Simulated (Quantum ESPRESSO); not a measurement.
**Magnetic state of BaFeF4 from several starts**

A self-consistent run ends on one state, which hangs on the start. Several orders of BaFeF4 are started in Quantum ESPRESSO and their energies compared.

Program: Quantum ESPRESSO 7.5. Level of theory: PBEsol with U = 4.5 eV on Fe d (ortho-atomic projectors); plane waves with GBRV 1.5 PBEsol potentials, no spin-orbit coupling. Results are calculated unless marked as measured.

## 1. The structure

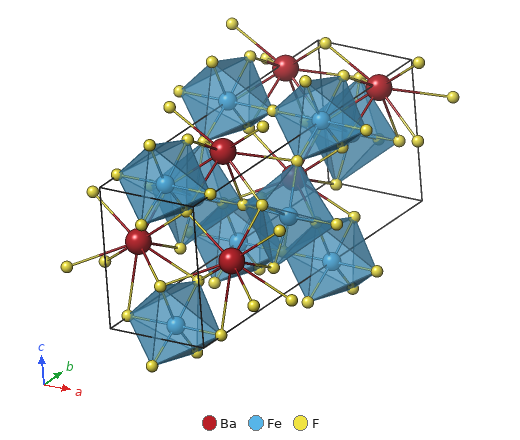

The starting structure, seen slightly off an axis (barium red, iron blue, fluorine yellow). This picture shows the conventional cell, with its axes. Some periodic images of atoms are drawn too.

The cell comes from the Crystallography Open Database.

## 2. Run 1, typed as ferro ++

The signs are those of the starting moments on the seeded atoms, the atoms that are given a moment.

pw.in reads:

```
&CONTROL
  calculation = 'scf'
  prefix = 'pwscf'
  outdir = './tmp'
  pseudo_dir = './pseudo'
  disk_io = 'nowf'
/
&SYSTEM
  ibrav = 0
  nat = 12
  ntyp = 3
  ecutwfc = 40
  ecutrho = 280
  nbnd = 74
  occupations = 'smearing'
  smearing = 'fd'
  degauss = 0.00367493
  nspin = 2
  starting_magnetization(1) = 0
  starting_magnetization(2) = 0.25
  starting_magnetization(3) = 0
/
&ELECTRONS
  conv_thr = 2.4d-08
  electron_maxstep = 150
  mixing_beta = 0.3
/
ATOMIC_SPECIES
Ba    137.3270 ba_pbesol_v1.uspp.F.UPF
Fe     55.8450 fe_pbesol_v1.5.uspp.F.UPF
F      18.9984 f_pbesol_v1.4.uspp.F.UPF
CELL_PARAMETERS angstrom
   2.1200000000   -7.4365000000    0.0000000000
   2.1200000000    7.4365000000    0.0000000000
   0.0000000000    0.0000000000    5.8340000000
ATOMIC_POSITIONS crystal
Ba      0.1507600000    0.8492400000    0.9600000000
Ba      0.8492400000    0.1507600000    0.4600000000
Fe      0.5864700000    0.4135300000    0.5011600000
Fe      0.4135300000    0.5864700000    0.0011600000
F       0.0799000000    0.9201000000    0.5074000000
F       0.9201000000    0.0799000000    0.0074000000
F       0.6690000000    0.3310000000    0.2236000000
F       0.3310000000    0.6690000000    0.7236000000
F       0.6989000000    0.3011000000    0.6990000000
F       0.3011000000    0.6989000000    0.1990000000
F       0.4689000000    0.5311000000    0.3355000000
F       0.5311000000    0.4689000000    0.8355000000
K_POINTS automatic
6 6 6 0 0 0
HUBBARD {ortho-atomic}
U Fe-3d 4.5000
```

Command:

```bash
> OMP_NUM_THREADS=1 mpirun -n 4 pw.x -nk 4 -in pw.in > pw.out
```

What it wrote:

```text
Program PWSCF v.7.5 starts

     Message from routine setup:
     using ibrav=0 with symmetry is DISCOURAGED, use correct ibrav instead

     K-points division:     npool     =       4
     Subspace diagonalization in iterative solution of the eigenvalue problem:

     G-vector sticks info
     --------------------
     sticks:   dense  smooth     PW     G-vecs:    dense   smooth      PW
     Sum        2515    1437    461                98329    42401    7709

     Using Slab Decomposition

     bravais-lattice index     =            0
     lattice parameter (alat)  =      14.6128  a.u.
     unit-cell volume          =    1241.3592 (a.u.)^3
     number of atoms/cell      =           12
     number of atomic types    =            3
     number of electrons       =       108.00
     number of Kohn-Sham states=           74
     kinetic-energy cutoff     =      40.0000  Ry
     charge density cutoff     =     280.0000  Ry
     scf convergence threshold =      2.4E-08
     mixing beta               =       0.3000
     number of iterations used =            8  plain     mixing
     Exchange-correlation= SLA  PW   PSX  PSC
                           (   1   4  10   8   0   0   0)
     Hubbard projectors: ortho-atomic
     Hubbard parameters of DFT+U (Dudarev formulation) in eV:
     U(Fe-3d) =  4.5000

     Internal variables: lda_plus_u =T, lda_plus_u_kind = 0

     Internal variables: orbital_resolved =F, hub_pot_fix =F, apply_U = F

     celldm(1)=  14.612842  celldm(2)=   0.000000  celldm(3)=   0.000000
     celldm(4)=   0.000000  celldm(5)=   0.000000  celldm(6)=   0.000000

     crystal axes: (cart. coord. in units of alat)
               a(1) = (   0.274157  -0.961685   0.000000 )
               a(2) = (   0.274157   0.961685   0.000000 )
               a(3) = (   0.000000   0.000000   0.754450 )

     reciprocal axes: (cart. coord. in units 2 pi/alat)
               b(1) = (  1.823770 -0.519921  0.000000 )
               b(2) = (  1.823770  0.519921 -0.000000 )
               b(3) = ( -0.000000  0.000000  1.325468 )

     PseudoPot. # 1 for Ba read from file:
     ba_pbesol_v1.uspp.F.UPF
     Pseudo is Ultrasoft + core correction, Zval = 10.0
     Generated by new atomic code, or converted to UPF format
     Using radial grid of  907 points,  7 beta functions with:
                l(1) =   0
                l(2) =   0
                l(3) =   1
                l(4) =   1
                l(5) =   2
                l(6) =   2
                l(7) =   3
     Q(r) pseudized with  6 coefficients,  rinner =    1.700   1.700   1.700
                                                       1.700   1.700   1.700
                                                       1.700

     PseudoPot. # 2 for Fe read from file:
     fe_pbesol_v1.5.uspp.F.UPF
     Pseudo is Ultrasoft + core correction, Zval = 16.0
     Generated by new atomic code, or converted to UPF format
     Using radial grid of  861 points,  6 beta functions with:
                l(1) =   0
                l(2) =   0
                l(3) =   1
                l(4) =   1
                l(5) =   2
                l(6) =   2
     Q(r) pseudized with  8 coefficients,  rinner =    1.000   1.000   1.000
                                                       1.000   1.000

     PseudoPot. # 3 for F  read from file:
     f_pbesol_v1.4.uspp.F.UPF
     Pseudo is Ultrasoft, Zval =  7.0
     Generated by new atomic code, or converted to UPF format
     Using radial grid of  799 points,  4 beta functions with:
                l(1) =   0
                l(2) =   0
                l(3) =   1
                l(4) =   1
     Q(r) pseudized with  8 coefficients,  rinner =    0.950   0.950   0.950

     atomic species   valence    mass     pseudopotential
     Ba               10.00   137.32700     Ba( 1.00)
     Fe               16.00    55.84500     Fe( 1.00)
     F                 7.00    18.99840     F ( 1.00)

     Starting magnetic structure
     atomic species   magnetization
     Ba              0.000
     Fe              0.250
     F               0.000

      4 Sym. Ops. (no inversion) found ( 2 have fractional translation)

   Cartesian axes

     site n.     atom                  positions (alat units)
         1        Ba     tau(   1) = (   0.2741574   0.6717176   0.7242722  )
         2        Ba     tau(   2) = (   0.2741574  -0.6717176   0.3470471  )
         3        Fe     tau(   3) = (   0.2741574  -0.1663138   0.3781003  )
         4        Fe     tau(   4) = (   0.2741574   0.1663138   0.0008752  )
         5        F      tau(   5) = (   0.2741574   0.8080076   0.3828081  )
         6        F      tau(   6) = (   0.2741574  -0.8080076   0.0055829  )
         7        F      tau(   7) = (   0.2741574  -0.3250495   0.1686951  )
         8        F      tau(   8) = (   0.2741574   0.3250495   0.5459202  )
         9        F      tau(   9) = (   0.2741574  -0.3825582   0.5273607  )
        10        F      tau(  10) = (   0.2741574   0.3825582   0.1501356  )
        11        F      tau(  11) = (   0.2741574   0.0598168   0.2531181  )
        12        F      tau(  12) = (   0.2741574  -0.0598168   0.6303432  )

     number of k points=    52  Fermi-Dirac smearing, width (Ry)=  0.0037
                       cart. coord. in units 2pi/alat
        k(    1) = (   0.0000000   0.0000000   0.0000000), wk =   0.0046296
        k(    2) = (   0.0000000   0.0000000   0.2209114), wk =   0.0092593
        k(    3) = (   0.0000000   0.0000000   0.4418228), wk =   0.0092593
        k(    4) = (   0.0000000   0.0000000  -0.6627342), wk =   0.0046296
        k(    5) = (   0.3039616   0.0866535   0.0000000), wk =   0.0185185
        [... 47 further k-points ...]

     Dense  grid:    98329 G-vectors     FFT dimensions: (  80,  80,  60)

     Smooth grid:    42401 G-vectors     FFT dimensions: (  60,  60,  48)

     Check: negative core charge=   -0.000017
     Generating pointlists ...
     new r_m :   0.1405 (alat units)  2.0525 (a.u.) for type    1
     new r_m :   0.1066 (alat units)  1.5574 (a.u.) for type    2
     new r_m :   0.1066 (alat units)  1.5574 (a.u.) for type    3

     Initial potential from superposition of free atoms

     starting charge     105.9724, renormalised to     108.0000

     negative rho (up, down):  9.869E-02 9.870E-02

     STARTING HUBBARD OCCUPATIONS:

     =================== HUBBARD OCCUPATIONS ===================
     ------------------------ ATOM    3 ------------------------
     Tr[ns(  3)] (up, down, total) =   5.00000  0.00000  5.00000
     Atomic magnetic moment for atom   3 =   5.00000
     [... lines left out ...]
     ------------------------ ATOM    4 ------------------------
     Tr[ns(  4)] (up, down, total) =   5.00000  0.00000  5.00000
     Atomic magnetic moment for atom   4 =   5.00000
     [... lines left out ...]
     Number of occupied Hubbard levels =   10.0000

     Atomic wfc used for Hubbard projectors are orthogonalized

     Starting wfcs are   84 randomized atomic wfcs

     Self-consistent Calculation

     iteration #  1     ecut=    40.00 Ry     beta= 0.30
     Davidson diagonalization with overlap
     ethr =  1.00E-02,  avg # of iterations =  3.5

     =================== HUBBARD OCCUPATIONS ===================
     ------------------------ ATOM    3 ------------------------
     Tr[ns(  3)] (up, down, total) =   4.98251  1.21789  6.20040
     Atomic magnetic moment for atom   3 =   3.76462
     [... lines left out ...]
     ------------------------ ATOM    4 ------------------------
     Tr[ns(  4)] (up, down, total) =   4.98251  1.21789  6.20040
     Atomic magnetic moment for atom   4 =   3.76462
     [... lines left out ...]
     Number of occupied Hubbard levels =   12.4008

     Threshold (ethr) on eigenvalues was too large:
     Diagonalizing with lowered threshold

     Davidson diagonalization with overlap
     ethr =  4.39E-04,  avg # of iterations =  3.5

     negative rho (up, down):  9.567E-02 9.566E-02

     total energy              =   -1029.77275620 Ry
     estimated scf accuracy    <       0.46989871 Ry

     total magnetization       =     8.00 Bohr mag/cell
     absolute magnetization    =     8.01 Bohr mag/cell

     iteration #  2     ecut=    40.00 Ry     beta= 0.30
     Davidson diagonalization with overlap
     ethr =  4.35E-04,  avg # of iterations =  4.5

     negative rho (up, down):  9.426E-02 9.424E-02

     total energy              =   -1029.90853747 Ry
     estimated scf accuracy    <       0.28820764 Ry

     total magnetization       =     8.00 Bohr mag/cell
     absolute magnetization    =     8.01 Bohr mag/cell

     iteration #  3     ecut=    40.00 Ry     beta= 0.30
     Davidson diagonalization with overlap
     ethr =  2.67E-04,  avg # of iterations =  2.8

     negative rho (up, down):  9.166E-02 9.166E-02

     total energy              =   -1029.97732412 Ry
     estimated scf accuracy    <       0.15872513 Ry

     total magnetization       =     8.00 Bohr mag/cell
     absolute magnetization    =     8.02 Bohr mag/cell

     [... further iterations left out ...]

     iteration # 20     ecut=    40.00 Ry     beta= 0.30
     Davidson diagonalization with overlap
     ethr =  1.65E-09,  avg # of iterations =  3.9

     negative rho (up, down):  9.032E-02 9.035E-02

     total energy              =   -1029.99633340 Ry
     estimated scf accuracy    <       0.00000234 Ry

     total magnetization       =     8.00 Bohr mag/cell
     absolute magnetization    =     8.03 Bohr mag/cell

     iteration # 21     ecut=    40.00 Ry     beta= 0.30
     Davidson diagonalization with overlap
     ethr =  1.65E-09,  avg # of iterations =  3.0

     negative rho (up, down):  9.032E-02 9.035E-02

     total energy              =   -1029.99636009 Ry
     estimated scf accuracy    <       0.00000182 Ry

     total magnetization       =     8.00 Bohr mag/cell
     absolute magnetization    =     8.03 Bohr mag/cell

     iteration # 22     ecut=    40.00 Ry     beta= 0.30
     Davidson diagonalization with overlap
     ethr =  1.65E-09,  avg # of iterations =  2.0

     negative rho (up, down):  9.032E-02 9.035E-02

     total energy              =   -1029.99636093 Ry
     estimated scf accuracy    <       0.00000006 Ry

     total magnetization       =     8.00 Bohr mag/cell
     absolute magnetization    =     8.03 Bohr mag/cell

     iteration # 23     ecut=    40.00 Ry     beta= 0.30
     Davidson diagonalization with overlap
     ethr =  5.59E-11,  avg # of iterations =  2.0

     negative rho (up, down):  9.032E-02 9.035E-02

     Magnetic moment per site  (integrated on atomic sphere of radius R)
     atom   1 (R=0.140)  charge=  6.2712  magn=  0.0007
     atom   2 (R=0.140)  charge=  6.2712  magn=  0.0007
     atom   3 (R=0.107)  charge= 13.1890  magn=  3.4304
     atom   4 (R=0.107)  charge= 13.1890  magn=  3.4304
     atom   5 (R=0.107)  charge=  6.4819  magn=  0.0444
     atom   6 (R=0.107)  charge=  6.4819  magn=  0.0444
     atom   7 (R=0.107)  charge=  6.4977  magn=  0.0308
     atom   8 (R=0.107)  charge=  6.4977  magn=  0.0308
     atom   9 (R=0.107)  charge=  6.5055  magn=  0.0334
     atom  10 (R=0.107)  charge=  6.5055  magn=  0.0334
     atom  11 (R=0.107)  charge=  6.5083  magn=  0.0539
     atom  12 (R=0.107)  charge=  6.5083  magn=  0.0539

     End of self-consistent calculation

     =================== HUBBARD OCCUPATIONS ===================
     ------------------------ ATOM    3 ------------------------
     Tr[ns(  3)] (up, down, total) =   4.96375  1.15740  6.12115
     Atomic magnetic moment for atom   3 =   3.80634
     [... lines left out ...]
     ------------------------ ATOM    4 ------------------------
     Tr[ns(  4)] (up, down, total) =   4.96375  1.15740  6.12115
     Atomic magnetic moment for atom   4 =   3.80634
     [... lines left out ...]
     Number of occupied Hubbard levels =   12.2423

     Number of k-points >= 100: set verbosity='high' to print the bands.

     the Fermi energy is     8.4901 ev

!    total energy              =   -1029.99636112 Ry
     estimated scf accuracy    <          1.7E-09 Ry
     smearing contrib. (-TS)   =      -0.00000000 Ry
     internal energy E=F+TS    =   -1029.99636112 Ry

     The total energy is F=E-TS. E is the sum of the following terms:
     one-electron contribution =    -648.81197730 Ry
     hartree contribution      =     380.17817216 Ry
     xc contribution           =    -187.36842786 Ry
     ewald contribution        =    -574.07218331 Ry
     Hubbard energy            =       0.07805518 Ry

     total magnetization       =     8.00 Bohr mag/cell
     absolute magnetization    =     8.03 Bohr mag/cell

     convergence has been achieved in  23 iterations

=------------------------------------------------------------------------------=
   JOB DONE.
=------------------------------------------------------------------------------=
```

Run time: 10 min. Hardware: 4 MPI ranks of Arm Neoverse V2, shared host; peak memory 1.7 GiB.

Spin moment in the atom's sphere by atom:

```
atom  spin moment in the atom's sphere (μB)
 Ba1                                   0.00
 Ba2                                   0.00
 Fe3                                   3.43
 Fe4                                   3.43
  F5                                   0.04
  F6                                   0.04
  F7                                   0.03
  F8                                   0.03
  F9                                   0.03
 F10                                   0.03
 F11                                   0.05
 F12                                   0.05
```

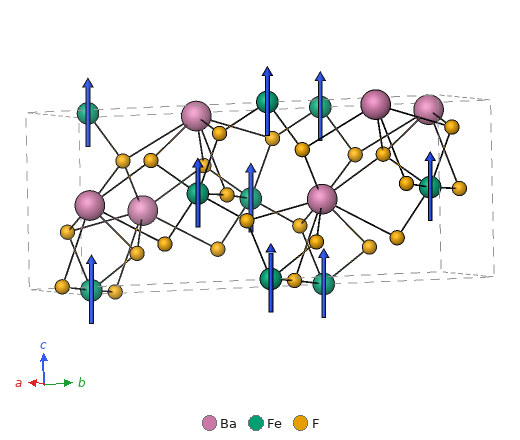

Spin moment in the atom's sphere as arrows, the longest 3.43 μB. Up and down stand for the sign. Arrows give size and sign along the axis of quantisation, drawn up and down the page. Some periodic images of atoms are drawn too.

This step gave:

```
smearing term TS       : 6.51e-14 eV
magnetization          : 8 μB
absolute magnetization : 8.032 μB
final state            : ferromagnetic
```

(Continued in part 2 of 2.)

[Logs and program files are shortened in this print: banners, set-up blocks, solver, clock and traceback lines can be left out without a mark of their own.]

[Logs are printed without paths, hosts, clocks, repeated set-up lines and the standing remarks that a program may print on its own settings, such as how far it seeks lower states.]

[Hosts, paths, dates, database ids (printed as entryN), source tags and the programs' standing remarks are cut or masked in the printed files.]

[Where a cell is said to come from a database of computed structures, the database is the Materials Project.]
